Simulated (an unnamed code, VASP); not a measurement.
**SiC: VASP beside the unnamed code**

Wanted: the spread between two codes on one cell, functional and k mesh.

Program: the unnamed code. Level of theory: plane waves, with VASP 6.6.1 beside it; single point at PBEsol and zone-centre phonons at LDA. Results are calculated unless marked as measured.

## 1. Set-up

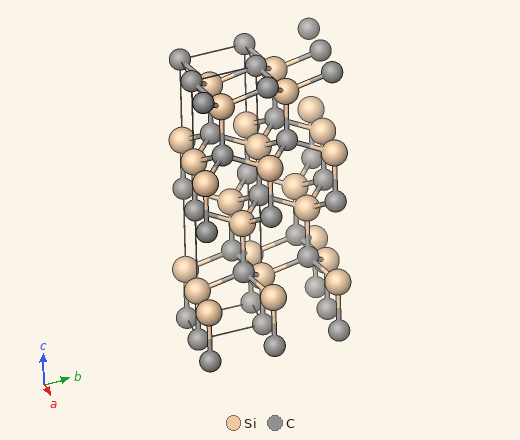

The cell as given, slightly off an axis (silicon light orange, carbon grey). 2×2×1 cells are drawn. Bonds to atoms that aren't drawn are left out. Some periodic images of atoms are drawn too.

As a file:

```cif
data_structure
_symmetry_space_group_name_H-M 'P6_3mc'
_symmetry_Int_Tables_number 186
_cell_length_a 3.0757
_cell_length_b 3.0757
_cell_length_c 10.0706
_cell_angle_alpha 90.000
_cell_angle_beta 90.000
_cell_angle_gamma 120.000
_cell_volume 82.50
loop_
_atom_site_label
_atom_site_type_symbol
_atom_site_symmetry_multiplicity
_atom_site_Wyckoff_symbol
_atom_site_fract_x
_atom_site_fract_y
_atom_site_fract_z
_atom_site_occupancy
Si1 Si 2 b 0.66667 0.33333 0.93784 1
Si2 Si 2 a 0.00000 0.00000 0.68789 1
C1 C 2 b 0.66667 0.33333 0.74980 1
C2 C 2 a 0.00000 0.00000 0.50046 1
```

## 2. The unnamed code: single point, PBEsol

The unnamed code runs on its default PAW (the set named soft_2) files.

With cell and atoms fixed, the geometry can't cause a difference; cores, projectors, grids and the points listed under the comparison can.

File input.yaml:

```yaml
crystal:
  lattice:
    - [3.07569415, 0.0, 0.0]
    - [-1.53784707, 2.66362927, 0.0]
    - [0.0, 0.0, 10.07064648]
  atoms:
    - { symbol: Si, position: [0.66666667, 0.33333333, 0.93784198] }
    - { symbol: Si, position: [0.33333333, 0.66666667, 0.43784198] }
    - { symbol: Si, position: [0.0, 0.0, 0.68789438] }
    - { symbol: Si, position: [0.0, 0.0, 0.18789438] }
    - { symbol: C, position: [0.66666667, 0.33333333, 0.74980259] }
    - { symbol: C, position: [0.33333333, 0.66666667, 0.24980259] }
    - { symbol: C, position: [0.0, 0.0, 0.50046005] }
    - { symbol: C, position: [0.0, 0.0, 0.00046005] }
hamiltonian:
  xc: pbesol
  pseudopotentials: { kind: paw }
kpoints:
  mp_grid: { grid: [8, 8, 2] }
scf:
  occupations: { method: gaussian, width: 0.05 }
  n_extra_bands: 6
output:
  forces: true
  stress: true
  eigenvalues: true
  write_density: true
  write_potential: true
  elf: true
  volumetric_format: npy
```

Run with:

```sh
> dft run input.yaml --threads 4 --pin off --max-ram 9216MiB --backend cpu --events-out ev --progress --plain --runs-dir out
```

Numbers of over 12 decimals in the logs are rounded to 6 here.

What it wrote:

```text
scf.n_extra_bands = 6 over 16 filled bands (N_el = 32.0): the run solves 22 bands
Engine: dft, aarch64-unknown-linux-gnu
Pseudopotentials: kind: paw
Pseudopotential: Si, paw, valence charge 4, recommended cutoff 420 eV (normal), Si.paw
Pseudopotential: C, paw, valence charge 4, recommended cutoff 420 eV (normal), C.paw
Functional definition: PBEsol
  exchange = pbesol_x
  correlation = pbesol_c
Crystal: 8 atoms, lattice volume = 82.504 Å³
Basis set: ecut = 420 eV, 1605 PW (Γ), exchange–correlation on 48×48×144 points (8 copies of the dense FFT grid, shifted against one another)
Bands: 22, of which v1, the nominal top of the filled ones, is band 16 counted from 1 (15 counted from 0)
Symmetry: 12 space group operations
Space group: P63mc (ITA 186), of the structure as read, at distance tolerance 4.4e-5 Å
k-points: 20 of 128
Non-local potential: Si, projectors of the file, l = 0: 2, l = 1: 2, l = 2: 2
Non-local potential: C, projectors of the file, l = 0: 2, l = 1: 2, l = 2: 1
PAW form: soft (Blöchl's): semilocal exchange-correlation on the pseudo side does not see the compensation charge
PAW frozen core: Si, regenerated for the run's functional, and the local potential with it (the file was generated under x = pbe(κ = 0.804, μ = 0.219515), c = pbe(β = 0.066725))
PAW frozen core: C, regenerated for the run's functional, and the local potential with it (the file was generated under x = pbe(κ = 0.804, μ = 0.219515), c = pbe(β = 0.066725))
PAW one-centre angular grid: Si, 110 points (default); XC on 64 Gauss nodes
PAW one-centre angular grid: C, 110 points (default); XC on 64 Gauss nodes
Initial density: superposition of atomic densities (neutral atoms: chi_scale 0, normalization atom), corrected by the library's trained network
Initial wavefunctions: pseudopotential atomic-orbital guess
Functional: x = pbesol(κ = 0.804, μ = 0.123457), c = pbesol(β = 0.046)
SCF iter   1: F=—  HF=-3474.853885 eV  |F-HF|=—  |Δ(HF+E_count)|=         —  Δρ=8.56e-3  dr2=7.35e-2  ethr=1.77e-3  ⟨swp⟩=6.5  Hψ=2535  notcnv=0
preconditioner: auto → none  [insulator: Δε(μ)=2.013 eV  Ē_g=11.239 eV  σ=0.050 eV  W_gap=1.00  n_scr=6 (ndim 8)  ℏωp=23.1 eV  f_vac=0.000  D(μ)=0.00/eV (n_scr^D=0)  ε∞_Penn≈5.2]
SCF iter   2: F=—  HF=-3474.832688 eV  |F-HF|=—  |Δ(HF+E_count)|=   2.12e-2  Δρ=1.50e-3  dr2=1.52e-3  ethr=2.30e-4  ⟨swp⟩=2.6  Hψ=966  notcnv=0  defer=29
SCF iter   3: F=—  HF=-3474.832507 eV  |F-HF|=—  |Δ(HF+E_count)|=   1.81e-4  Δρ=5.79e-4  dr2=1.89e-4  ethr=4.75e-6  ⟨swp⟩=2.1  Hψ=698  notcnv=0  defer=29
SCF iter   4: F=—  HF=-3474.832519 eV  |F-HF|=—  |Δ(HF+E_count)|=   1.23e-5  Δρ=9.56e-5  dr2=1.30e-5  ethr=5.91e-7  ⟨swp⟩=2.5  Hψ=739  notcnv=0  defer=29
SCF iter   5: F=—  HF=-3474.832431 eV  |F-HF|=—  |Δ(HF+E_count)|=   8.80e-5  Δρ=3.87e-5  dr2=1.07e-6  ethr=4.08e-8  ⟨swp⟩=2.0  Hψ=640  notcnv=0  defer=29
SCF iter   6: F=-3474.832432 eV  HF=-3474.832432 eV  |F-HF|=2.48e-9  |Δ(HF+E_count)|=   2.37e-7  Δρ=9.57e-6  dr2=5.35e-8  ethr=3.13e-10  ⟨swp⟩=14.1  Hψ=3387  notcnv=0
SCF 1 converged in 6 iterations: F = -3474.832432 eV  dr2 = 5.35e-8
  greatest PAW one-centre occupation: 0.644 electrons in one spin orbital (limit 2), on the C atom at site 5 (counted from 0), in its partial waves of l = 0
SCF converged after 6 iterations
Free energy (F): -3474.832432 eV
Harris-Foulkes:  -3474.832432 eV  (|F-HF|=2.48e-9)
Internal energy: -3474.832432 eV  (E = F + TS)
E sigma→0 (E₀):  -3474.832432 eV
Fermi energy:    10.584126 eV
--- Per-component energies (eV) ---
  E_band       = 113.282486
  E_kinetic    = 541.736397
  E_local      = -416.011188  (includes V_loc(G=0)·N_el)
  E_nonlocal   = 208.030268
  E_hartree    = 126.851684
  E_xc         = -418.728014
  E_vxc        = -436.913994  (∫ρ·V_xc dr)
  E_paw        = -2377.400972  (= ΣΔE_a)
  E_vpaw       = -37.262336  (= ΣTr[D̂ρ^β])
  E_aug_tail   = 0.000059  (compensation charges beyond the density's cutoff)
  E_ewald      = -1139.521310
  E_core_change = 0.210645  (= ΣΔE_core)
  E_smearing   = -0.000000  (= −TS)
  E_closure    = -0.000000  (closes the sum)
  Σ components = -3474.832432   (vs F -3474.832432, Δ=0.00e0)
--- Forces (eV/Å), atoms counted from 1 ---
  atom   1  Si     0.00000000     0.00000000    -0.00214538
  atom   2  Si     0.00000000    -0.00000000    -0.00214538
  atom   3  Si     0.00000000    -0.00000000     0.00263341
  atom   4  Si     0.00000000     0.00000000     0.00263341
  atom   5  C      0.00000000     0.00000000     0.00103884
  atom   6  C     -0.00000000    -0.00000000     0.00103884
  atom   7  C     -0.00000000     0.00000000    -0.00154660
  atom   8  C      0.00000000    -0.00000000    -0.00154660
  max |Σ_I F_I| component: 3.95e-5 eV/Å
--- Stress (GPa, compression-positive) ---
        0.498883       0.000000       0.000000
        0.000000       0.498883       0.000000
       -0.000000       0.000000       0.379604
  P = ⅓ Tr σ = 0.4591 GPa (4.591 kbar)
--- Band table (eV; the first three rows and the last of 20) ---
  k-point 0: bands = [... 12 lower, 8.9397, 9.4730, 9.5265, 9.5265, 14.5727, 15.1504, 15.7771, 15.7902, ... 2 higher]
  k-point 1: bands = [... 12 lower, 9.3189, 9.3189, 9.3189, 9.3189, 14.7806, 14.7806, 16.2357, 16.2357, ... 2 higher]
  k-point 2: bands = [... 12 lower, 8.5761, 8.5793, 9.2882, 9.3977, 14.7050, 15.3723, 15.4720, 16.1491, ... 2 higher]
  k-point 19: bands = [... 12 lower, 6.4630, 6.4630, 7.2831, 7.2831, 12.7892, 12.7892, 15.8329, 15.8329, ... 2 higher]
```

Run time: 1.5 s. Hardware: 4 threads of Arm Neoverse V1, shared host; peak memory 0.35 GiB.

The run ends at a pressure of 0.46 GPa, with forces up to 0.0026 eV/Å.

## 3. VASP: single point, PBEsol

The same cell, functional, mesh and smearing now go to VASP, with its own data sets and cutoff.

Lines of VASP's logs that name or quote its potential files are left out.

File INCAR:

```
SYSTEM = SiC
PREC = Accurate
ENCUT = 520
EDIFF = 1E-05
NELM = 100
ISMEAR = 0
SIGMA = 0.05
LREAL = .FALSE.
ALGO = Normal
GGA = PS
NBANDS = 24
LORBIT = 11
LWAVE = .FALSE.
LCHARG = .FALSE.
KPAR = 16
```

File POSCAR:

```
SiC
1.0
    3.0756941500      0.0000000000      0.0000000000
   -1.5378470700      2.6636292700      0.0000000000
    0.0000000000      0.0000000000     10.0706464800
Si C
4 4
Direct
    0.6666666700      0.3333333300      0.9378419800
    0.3333333300      0.6666666700      0.4378419800
    0.0000000000      0.0000000000      0.6878943800
    0.0000000000      0.0000000000      0.1878943800
    0.6666666700      0.3333333300      0.7498025900
    0.3333333300      0.6666666700      0.2498025900
    0.0000000000      0.0000000000      0.5004600500
    0.0000000000      0.0000000000      0.0004600500
```

File KPOINTS:

```
Automatic mesh
0
Gamma
8 8 2
0 0 0
```

Potentials, in the order of the species: Si and C (PBE family, release 64).

Run with:

```sh
> mpirun -np 16 vasp_std
```

What it wrote:

```text
[banner, memory and clock lines left out]
running   16 mpi-ranks, on    1 nodes
 distrk:  each k-point on    1 cores,   16 groups
 distr:  one band on    1 cores,    1 groups

 POSCAR found type information on POSCAR SiC
 POSCAR found :  2 types and       8 ions
|                                                                             |
|           W    W    AA    RRRRR   N    N  II  N    N   GGGG   !!!           |
|           W    W   A  A   R    R  NN   N  II  NN   N  G    G  !!!           |
|           W    W  A    A  R    R  N N  N  II  N N  N  G       !!!           |
|           W WW W  AAAAAA  RRRRR   N  N N  II  N  N N  G  GGG   !            |
|           WW  WW  A    A  R   R   N   NN  II  N   NN  G    G                |
|           W    W  A    A  R    R  N    N  II  N    N   GGGG   !!!           |
|                                                                             |
|     For optimal performance we recommend to set                             |
|       NCORE = 2 up to number-of-cores-per-socket                            |
|     NCORE specifies how many cores store one orbital (NPAR=cpu/NCORE).      |
|     This setting can greatly improve the performance of VASP for DFT.       |
|     The default, NCORE=1 might be grossly inefficient on modern             |
|     multi-core architectures or massively parallel machines. Do your        |
|     Unfortunately you need to use the default for GW and RPA                |
|     calculations (for HF NCORE is supported but not extensively tested      |
|     yet).                                                                   |
|                                                                             |

|                                                                             |
|               ----> ADVICE to this user running VASP <----                  |
|                                                                             |
|     You enforced a specific xc type in the INCAR file but a different       |
|     [... a line on the potential file left out ...]
|     I HOPE YOU KNOW WHAT YOU ARE DOING!                                     |
|                                                                             |

 LDA part: xc-table for (Slater+PW92), standard interpolation
 POSCAR, INCAR and KPOINTS ok, starting setup
 FFT: planning ... GRIDC
 FFT: planning ... GRID_SOFT
 FFT: planning ... GRID
 WAVECAR not read
 entering main loop
       N       E                     dE             d eps       ncg     rms          rms(c)
DAV:   1     0.721478993889E+02    0.72148E+02   -0.14625E+04   960   0.121E+03
DAV:   2    -0.643065958981E+02   -0.13645E+03   -0.12840E+03  1368   0.198E+02
DAV:   3    -0.708108780579E+02   -0.65043E+01   -0.64711E+01  1280   0.417E+01
DAV:   4    -0.708917414783E+02   -0.80863E-01   -0.80801E-01  1240   0.554E+00
DAV:   5    -0.708932683535E+02   -0.15269E-02   -0.15266E-02  1264   0.713E-01    0.175E+01
DAV:   6    -0.639680434598E+02    0.69252E+01   -0.19799E+01  1224   0.200E+01    0.802E+00
DAV:   7    -0.637250818236E+02    0.24296E+00   -0.19396E+00  1320   0.649E+00    0.330E+00
DAV:   8    -0.636735306557E+02    0.51551E-01   -0.12204E-01  1168   0.172E+00    0.905E-01
DAV:   9    -0.636674622050E+02    0.60685E-02   -0.15185E-02  1232   0.657E-01    0.155E-01
DAV:  10    -0.636676803668E+02   -0.21816E-03   -0.92053E-04  1248   0.165E-01    0.718E-02
DAV:  11    -0.636676937355E+02   -0.13369E-04   -0.70049E-05  1232   0.560E-02    0.126E-02
DAV:  12    -0.636676937286E+02    0.69222E-08   -0.41661E-06   832   0.113E-02
   1 F= -.63667694E+02 E0= -.63667694E+02  d E =-.215361E-12
```

Hardware: 16 MPI ranks of Intel Xeon 6975P-C (Granite Rapids), shared host.

OUTCAR, selected parts (step 3):

```text
ion  position               nearest neighbor table
   1  0.667  0.333  0.938-   8 1.88   8 1.88   8 1.88   5 1.89   3 3.08   3 3.08   3 3.08   4 3.08
                             4 3.08   4 3.08
   2  0.333  0.667  0.438-   7 1.88   7 1.88   7 1.88   6 1.89   4 3.08   4 3.08   4 3.08   3 3.08
                             3 3.08   3 3.08
   3  0.000  0.000  0.688-   5 1.88   5 1.88   5 1.88   7 1.89   1 3.08   1 3.08   1 3.08   2 3.08
                             2 3.08   2 3.08
   4  0.000  0.000  0.188-   6 1.88   6 1.88   6 1.88   8 1.89   2 3.08   2 3.08   2 3.08   1 3.08
                             1 3.08   1 3.08
   5  0.667  0.333  0.750-   3 1.88   3 1.88   3 1.88   1 1.89
   6  0.333  0.667  0.250-   4 1.88   4 1.88   4 1.88   2 1.89
   7  0.000  0.000  0.500-   2 1.88   2 1.88   2 1.88   3 1.89
   8  0.000  0.000  0.000-   1 1.88   1 1.88   1 1.88   4 1.89

  LATTYP: Found a hexagonal cell.
 ALAT       =     3.0756941500
 C/A-ratio  =     3.2742678527

 Subroutine GETGRP returns: Found 12 space group operations
 (whereof  6 operations were pure point group operations)

The static configuration has the point symmetry C_3v.
 The point group associated with its full space group is C_6v.

 Found     20 irreducible k-points:

   k-points           NKPTS =     20   k-points in BZ     NKDIM =     20   number of bands    NBANDS=     24

   dimension x,y,z NGX =    24 NGY =   24 NGZ =   80
   dimension x,y,z NGXF=    48 NGYF=   48 NGZF=  160

   ENCUT  =  520.0 eV  38.22 Ry    6.18 a.u.   5.72  5.72 18.72*2*pi/ulx,y,z

   NELECT =      32.0000    total number of electrons

 k-points in reciprocal lattice and weights: Automatic mesh
   0.00000000  0.00000000  0.00000000       0.008
   0.12500000  0.00000000  0.00000000       0.047
   0.25000000  0.00000000  0.00000000       0.047
   0.37500000  0.00000000  0.00000000       0.047
   0.50000000  0.00000000  0.00000000       0.023
   0.12500000  0.12500000  0.00000000       0.047
   0.25000000  0.12500000  0.00000000       0.094
   0.37500000  0.12500000  0.00000000       0.094
   0.25000000  0.25000000  0.00000000       0.047
[...]
0.25000000  0.25000000  0.50000000       0.047
   0.37500000  0.25000000  0.50000000       0.047

 average (electrostatic) potential at core
       1 -80.0985       2 -80.0985       3 -80.0536       4 -80.0536       5 -44.8790
       6 -44.8790       7 -44.9395       8 -44.9395

 E-fermi :   8.3923

 k-point     1 :       0.0000    0.0000    0.0000
  band No.  band energies     occupation
    ...
     12       7.5747      2.00000
     13       7.5747      2.00000
     14       8.1061      2.00000
     15       8.1608      2.00000
     16       8.1608      2.00000
     17      13.2138      0.00000
     18      13.7918      0.00000
     19      14.4298      0.00000
     20      14.4311      0.00000
     21      15.0818      0.00000
    ...

 k-point     2 :       0.1250    0.0000    0.0000
  band No.  band energies     occupation
    ...
     12       7.1304      2.00000
     13       7.2105      2.00000
     14       7.2140      2.00000
     15       7.9215      2.00000
     16       8.0323      2.00000
     17      13.3383      0.00000
     18      14.0066      0.00000
     19      14.1074      0.00000
     20      14.7893      0.00000
     21      15.0468      0.00000
    ...

 k-point     3 :       0.2500    0.0000    0.0000
  band No.  band energies     occupation
    ...
     12       5.6931      2.00000
     13       6.4824      2.00000
     14       6.5218      2.00000
     15       7.3172      2.00000
     16       7.6124      2.00000
     17      11.8427      0.00000
     18      12.3539      0.00000
     19      13.1400      0.00000
     20      14.1934      0.00000
     21      14.8171      0.00000
    ...

  Total        0.4433375      0.4433375      0.3774835      0.0000000     -0.0000000      0.0000000
  in kB        8.6093582      8.6093582      7.3305117      0.0000000     -0.0000000      0.0000000
  external PRESSURE =       8.1830760 kB  Pullay stress =       0.0000000 kB

  energy-cutoff  :      520.00
  volume of cell :       82.50
      direct lattice vectors                 reciprocal lattice vectors
     3.075694150  0.000000000  0.000000000     0.325129857  0.187713810  0.000000000
    -1.537847070  2.663629270  0.000000000     0.000000000  0.375427621  0.000000000
     0.000000000  0.000000000 10.070646480     0.000000000  0.000000000  0.099298491

 POSITION                                       TOTAL-FORCE (eV/Angst)
 -----------------------------------------------------------------------------------
      1.53785      0.88788      9.44468         0.000000     -0.000000     -0.002179
     -0.00000      1.77575      4.40935         0.000000      0.000000     -0.002179
      0.00000      0.00000      6.92754         0.000000      0.000000      0.001458
      0.00000      0.00000      1.89222        -0.000000      0.000000      0.001458
      1.53785      0.88788      7.55100        -0.000000      0.000000      0.002227
     -0.00000      1.77575      2.51567         0.000000     -0.000000      0.002227
      0.00000      0.00000      5.03996         0.000000      0.000000     -0.001506
      0.00000      0.00000      0.00463        -0.000000      0.000000     -0.001506
 -----------------------------------------------------------------------------------
    total drift:                               -0.000000     -0.000000     -0.000291

  FREE ENERGIE OF THE ION-ELECTRON SYSTEM (eV)
  ---------------------------------------------------
  free  energy   TOTEN  =       -63.6676937286 eV

  energy  without entropy=      -63.6676937286  energy(sigma->0) =      -63.66769373

 total charge
# of ion       s       p       d       tot
------------------------------------------
    1        0.709   0.974   0.000   1.683
    2        0.709   0.974   0.000   1.683
    3        0.709   0.973   0.000   1.682
    4        0.709   0.973   0.000   1.682
    5        0.834   1.704   0.000   2.537
    6        0.834   1.704   0.000   2.537
    7        0.833   1.702   0.000   2.535
    8        0.833   1.702   0.000   2.535
--------------------------------------------------
tot          6.169  10.705   0.000  16.874

[... 3 further parts left out ...]
```

The run ends at a pressure of 0.82 GPa, with forces up to 0.0022 eV/Å.

## 4. Comparison

Known differences besides the PAW data sets themselves: the cutoff is 420 eV in the unnamed code and 520 eV in VASP; the unnamed code makes its cores anew for this functional, VASP keeps those of its PBE data sets; VASP leaves aspherical gradient terms in its spheres out (LASPH is not set), the unnamed code keeps them. Total energies have different zeros and are not compared.

The two programs side by side:

| quantity | unnamed code | VASP | difference |
| --- | --- | --- | --- |
| pressure (GPa) | 0.46 | 0.82 | -0.36 |
| gap on the k mesh (eV) | 2.116 | 2.108 | +0.008 |

The unnamed code's pressure holds a Pulay correction of 0.30 GPa; VASP's holds none.

(Continued in part 2 of 2.)

[Lines on the potential files, build, host, timing and source positions are cut from VASP's logs without a mark.]

[Logs are printed without paths, hosts, clocks, repeated set-up lines and the standing remarks that a program may print on its own settings, such as how far it seeks lower states.]

[Hosts, paths, dates, database ids (printed as entryN), source tags and the programs' standing remarks are cut or masked in the printed files.]
